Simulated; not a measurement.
# Structure of LiCNO

LiCNO, trigonal, space group R3m (No. 160), with a = 3.182 Å and c = 14.182 Å. The picture shows the structure after relaxing cell and atoms with PBEsol with D3(BJ) dispersion.

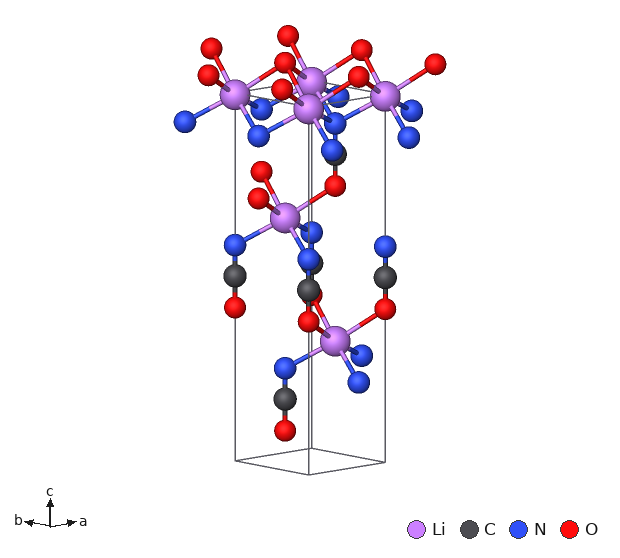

The frame is the conventional cell. Atoms beyond the cell are drawn where they complete the neighbours of those inside.

**How many N or O atoms surround each Li, and how are they arranged?** Three N and three O, at the corners of an octahedron, 2.12–2.23 Å away.

**By how many N or O atoms is C surrounded, and in which shape?** One N and one O, in a straight line, 1.19–1.22 Å away.

**And seen from N: to which atoms is it bound?** To one C and three Li.

The structure is taken as given: this run doesn't tell whether it is the form that the compound takes at room conditions.

Cost of the run (cell relaxation, PBEsol+D3(BJ), LiCNO, 4 atoms, k-mesh 9×9×9, cutoff 420 eV): 12 s of wall time on 4 threads of Arm Neoverse V2, shared host.
